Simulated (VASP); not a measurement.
# BaSn5: structure and properties in VASP, part 5 of 6

Aim: relax BaSn5 with PBEsol, compute its properties on that cell and hold them against experiment. The start is a computed cell from the Materials Project.

VASP 6.6.1, plane waves and PAW; the level of theory is named at each step.

Still holding for the runs below: The k-mesh is coarse for a metal.

So far. Step 5 (Bands along the symmetry lines (PBEsol)): There is no gap at this level. Step 6 (Total and projected DOS (PBEsol)): The finer mesh and the other smearing move the Fermi level by +0.08 eV from the 6×6×4 run, one measure of the sampling error in the zero of the bands above. Of the states within 0.3 eV of the Fermi level, the largest shares in the PAW spheres are Sn p 36 % and Sn s 8 %. The relaxed cell has a = 5.361, c = 7.060 Å (conventional setting).

**7. Zone-centre phonons (PBEsol) (continued)**

Level of this step: PBEsol; plane waves and PAW (Ba_sv, Sn_d) (VASP).

From OUTCAR (step 7):

```text
   k-points           NKPTS =     24   k-points in BZ     NKDIM =     24   number of bands    NBANDS=     49

   NELECT =      80.0000    total number of electrons

  Total       -0.7990076     -0.7990076      1.7161031     -0.0000000      0.0000000      0.0000000
  in kB       -7.2863433     -7.2863433     15.6495586     -0.0000000      0.0000000      0.0000000
  external PRESSURE =       0.3589574 kB  Pullay stress =       0.0000000 kB

 POSITION                                       TOTAL-FORCE (eV/Angst)
 -----------------------------------------------------------------------------------
      0.00000      0.00000      3.52999         0.000000      0.000000      0.000000
      2.68027      1.54746      5.59654         0.000000      0.000000     -0.271127
      0.00000      0.00000      0.00000         0.000000      0.000000      0.000000
      2.68027      1.54746      1.46344         0.000000      0.000000      0.271127
     -0.00000      3.09491      1.46344         0.000000     -0.000000      0.271127
     -0.00000      3.09491      5.59654        -0.000000     -0.000000     -0.271127
 -----------------------------------------------------------------------------------
    total drift:                               -0.000000      0.000000      0.000000

 Eigenvectors and eigenvalues of the dynamical matrix
 ----------------------------------------------------

   1 f  =    4.364725 THz    27.424376 2PiTHz  145.591554 cm-1    18.051044 meV
             X         Y         Z           dx          dy          dz
      0.000000  0.000000  3.529992    -0.000000    0.000000   -0.000000
      2.680271  1.547455  5.596542    -0.000000    0.000000    0.500000
      0.000000  0.000000  0.000000    -0.000000    0.000000   -0.000000
      2.680271  1.547455  1.463442    -0.000000    0.000000   -0.500000
     -0.000000  3.094911  1.463442     0.000000   -0.000000   -0.500000
     -0.000000  3.094911  5.596542     0.000000   -0.000000    0.500000

   2 f  =    3.886538 THz    24.419836 2PiTHz  129.640939 cm-1    16.073421 meV
             X         Y         Z           dx          dy          dz
      0.000000  0.000000  3.529992     0.000000   -0.000000   -0.000000
      2.680271  1.547455  5.596542     0.266401    0.423120   -0.000000
      0.000000  0.000000  0.000000     0.000000    0.000000    0.000000
      2.680271  1.547455  1.463442     0.266401    0.423120    0.000000
     -0.000000  3.094911  1.463442    -0.266401   -0.423120   -0.000000
     -0.000000  3.094911  5.596542    -0.266401   -0.423120    0.000000

   3 f  =    3.886538 THz    24.419836 2PiTHz  129.640939 cm-1    16.073421 meV
             X         Y         Z           dx          dy          dz
      0.000000  0.000000  3.529992    -0.000000    0.000000   -0.000000
      2.680271  1.547455  5.596542    -0.423120    0.266401    0.000000
      0.000000  0.000000  0.000000    -0.000000    0.000000    0.000000
      2.680271  1.547455  1.463442    -0.423120    0.266401   -0.000000
     -0.000000  3.094911  1.463442     0.423120   -0.266401    0.000000
     -0.000000  3.094911  5.596542     0.423120   -0.266401   -0.000000

   4 f  =    3.809333 THz    23.934747 2PiTHz  127.065681 cm-1    15.754130 meV
             X         Y         Z           dx          dy          dz
      0.000000  0.000000  3.529992     0.000000   -0.000000    0.778569
      2.680271  1.547455  5.596542    -0.000000    0.000000   -0.053700
      0.000000  0.000000  0.000000     0.000000   -0.000000   -0.618300
      2.680271  1.547455  1.463442    -0.000000    0.000000   -0.053700
     -0.000000  3.094911  1.463442    -0.000000   -0.000000   -0.053700
     -0.000000  3.094911  5.596542     0.000000   -0.000000   -0.053700

   5 f  =    3.749478 THz    23.558663 2PiTHz  125.069115 cm-1    15.506587 meV
             X         Y         Z           dx          dy          dz
      0.000000  0.000000  3.529992    -0.000000    0.000000    0.000000
      2.680271  1.547455  5.596542     0.000000   -0.000000    0.500000
[...]
2.680271  1.547455  5.596542     0.423119   -0.266403    0.000000
      0.000000  0.000000  0.000000     0.000000   -0.000000   -0.000000
      2.680271  1.547455  1.463442    -0.423119    0.266403   -0.000000
     -0.000000  3.094911  1.463442     0.423119   -0.266403    0.000000
     -0.000000  3.094911  5.596542    -0.423119    0.266403   -0.000000

   8 f  =    2.590073 THz    16.273909 2PiTHz   86.395539 cm-1    10.711677 meV
             X         Y         Z           dx          dy          dz
      0.000000  0.000000  3.529992     0.233848    0.371413   -0.000000
      2.680271  1.547455  5.596542    -0.153702   -0.244120   -0.000000
      0.000000  0.000000  0.000000     0.367014    0.582916   -0.000000
      2.680271  1.547455  1.463442    -0.153702   -0.244120   -0.000000
     -0.000000  3.094911  1.463442    -0.153702   -0.244120   -0.000000
     -0.000000  3.094911  5.596542    -0.153702   -0.244120    0.000000

   9 f  =    2.590073 THz    16.273909 2PiTHz   86.395539 cm-1    10.711677 meV
             X         Y         Z           dx          dy          dz
      0.000000  0.000000  3.529992    -0.371413    0.233848    0.000000
      2.680271  1.547455  5.596542     0.244120   -0.153702   -0.000000
      0.000000  0.000000  0.000000    -0.582916    0.367014    0.000000
      2.680271  1.547455  1.463442     0.244120   -0.153702   -0.000000
     -0.000000  3.094911  1.463442     0.244120   -0.153702   -0.000000
     -0.000000  3.094911  5.596542     0.244120   -0.153702   -0.000000

  10 f  =    2.395584 THz    15.051899 2PiTHz   79.908084 cm-1     9.907335 meV
             X         Y         Z           dx          dy          dz
      0.000000  0.000000  3.529992    -0.000000    0.000000   -0.455013
      2.680271  1.547455  5.596542    -0.000000   -0.000000    0.290963
      0.000000  0.000000  0.000000    -0.000000    0.000000   -0.674037
      2.680271  1.547455  1.463442     0.000000    0.000000    0.290963
     -0.000000  3.094911  1.463442     0.000000    0.000000    0.290963
     -0.000000  3.094911  5.596542     0.000000   -0.000000    0.290963

  11 f  =    1.832155 THz    11.511770 2PiTHz   61.114118 cm-1     7.577181 meV
             X         Y         Z           dx          dy          dz
      0.000000  0.000000  3.529992     0.421764    0.669856    0.000000
      2.680271  1.547455  5.596542    -0.030499   -0.048439   -0.000000
      0.000000  0.000000  0.000000    -0.319824   -0.507951   -0.000000
      2.680271  1.547455  1.463442    -0.030499   -0.048439   -0.000000
     -0.000000  3.094911  1.463442    -0.030499   -0.048439   -0.000000
     -0.000000  3.094911  5.596542    -0.030499   -0.048439   -0.000000

  12 f  =    1.832155 THz    11.511770 2PiTHz   61.114118 cm-1     7.577181 meV
             X         Y         Z           dx          dy          dz
      0.000000  0.000000  3.529992    -0.669856    0.421764   -0.000000
      2.680271  1.547455  5.596542     0.048439   -0.030499   -0.000000
      0.000000  0.000000  0.000000     0.507951   -0.319824   -0.000000
      2.680271  1.547455  1.463442     0.048439   -0.030499    0.000000
     -0.000000  3.094911  1.463442     0.048439   -0.030499    0.000000
     -0.000000  3.094911  5.596542     0.048439   -0.030499    0.000000

  13 f  =    1.532616 THz     9.629709 2PiTHz   51.122561 cm-1     6.338387 meV
             X         Y         Z           dx          dy          dz
      0.000000  0.000000  3.529992    -0.000000    0.000000    0.000000
      2.680271  1.547455  5.596542    -0.266435   -0.423098   -0.000000
      0.000000  0.000000  0.000000    -0.000000   -0.000000   -0.000000
      2.680271  1.547455  1.463442     0.266435    0.423098   -0.000000
     -0.000000  3.094911  1.463442     0.266435    0.423098   -0.000000
     -0.000000  3.094911  5.596542    -0.266435   -0.423098   -0.000000
    [... 43 further lines ...]
     -0.000000  3.094911  1.463442    -0.184314   -0.359906    0.000000
     -0.000000  3.094911  5.596542    -0.184314   -0.359906    0.000000

 ELASTIC MODULI CONTR FROM IONIC RELAXATION (kBar)
 Direction    XX          YY          ZZ          XY          YZ          ZX
 --------------------------------------------------------------------------------
 XX         -22.2824     22.0375      7.5508     -0.0000      0.0000     -0.0000
 YY          22.0375    -22.2824      7.5508     -0.0000     -0.0000      0.0000
 ZZ           7.5508      7.5508   -465.7643      0.0000     -0.0000     -0.0000
 XY          -0.0000     -0.0000      0.0000    -22.1599      0.0000      0.0000
 YZ           0.0000     -0.0000     -0.0000      0.0000     -4.1531      0.0000
 ZX          -0.0000      0.0000     -0.0000      0.0000      0.0000     -0.1509
 --------------------------------------------------------------------------------

[... 6 parts as in an earlier step ...]

[... 4 further parts left out ...]
```

Energies printed during the response cycles are not total energies of the cell.

Numbers from this step:

- bands: 49
- irreducible k-points: 24
- pressure of the cell: 0.03590 GPa
- largest force of the cell: 0.2711 eV/Å
- Fermi energy: 6.864 eV

The modes at Γ (shares of kinetic energy by element, %):

```
mode  frequency (cm⁻¹)  symmetry  Ba %  Sn %
   1              -0.6  acoustic    18    82
   2              -0.6  acoustic    18    82
   3              -0.2  acoustic    19    81
   4              42.6        Bg     0   100
   5              51.1       E1g     0   100
   6              51.1       E1g     0   100
   7              61.1       E1u    63    37
   8              61.1       E1u    63    37
   9              79.9       A2u    21    79
  10              86.4       E1u    19    81
  11              86.4       E1u    19    81
  12             111.0       E2u     0   100
  13             111.0       E2u     0   100
  14             125.1        Bu     0   100
  15             127.1       A2u    61    39
  16             129.6       E2g     0   100
  17             129.6       E2g     0   100
  18             145.6       A1g     0   100
```

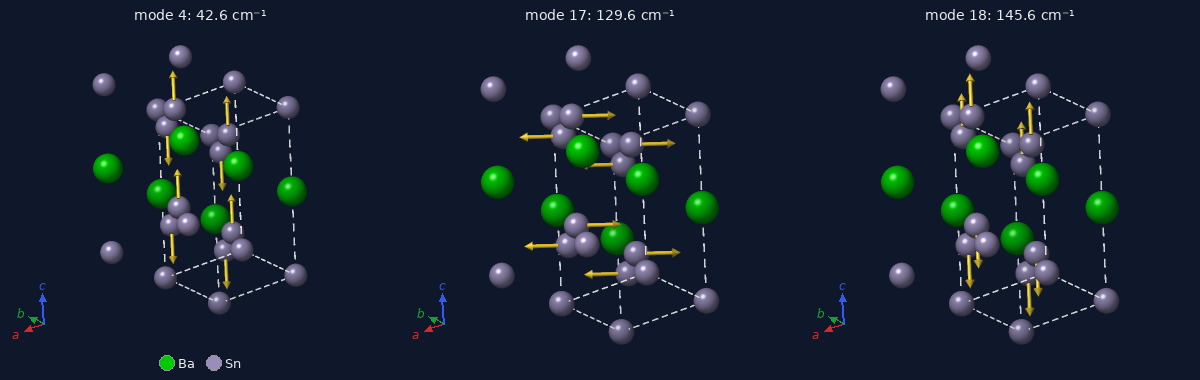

Displacement patterns of modes 4, 17 and 18 at Γ; arrows are exaggerated. 1×2×1 cells are drawn. Some periodic images of atoms are drawn too.

The three acoustic modes lie within 0.6 cm⁻¹ of zero, and all others are real. By the characters of their eigenvectors the optical modes sort into (cm⁻¹) Raman active: E1g 51, E2g 130, A1g 146; infrared active: E1u 61, A2u 80, E1u 86, A2u 127; silent: Bg 43, E2u 111, Bu 125. B labels carry no number here, since it depends on the setting of the axes. With a centre of inversion no mode is active in both.

Measured cost of this study's runs, whether or not they are used above (VASP, BaSn5, 6 atoms, cutoff 400 eV), all on 4 MPI ranks of Intel Xeon 6975P-C (Granite Rapids), shared host:

| run | level | k-mesh | runs | wall time |
| --- | --- | --- | --- | --- |
| cell relaxation | PBEsol | 6×6×4 | 2 | 15 to 87 s each |
| SCF | PBEsol | 6×6×4 | 2 | 15 to 16 s each |
| SCF and bands | PBEsol | 6×6×4 | 1 | 1.8 min |
| SCF and DOS | PBEsol | 9×9×6 | 1 | 34 s |
| DFPT phonons | PBEsol | 7×7×5 | 1 | 7.9 min |
| SCF and bands | PBEsol, spin-orbit | 5×5×3 | 1 | 9.8 min |

(Part 5 of 6 ends here.)

[Lines on the potential files, build, host, timing and source positions are cut from VASP's logs without a mark.]

[Logs are printed without paths, hosts, clocks, repeated set-up lines and the standing remarks that a program may print on its own settings, such as how far it seeks lower states.]

[Hosts, paths, dates, database ids (printed as entryN), source tags and the programs' standing remarks are cut or masked in the printed files.]

[A measured line is paired with the nearest computed mode of its activity, which favours agreement.]

[In band tables of VASP the shares of atoms and orbitals are scaled to a sum of 1 inside the atoms' spheres.]
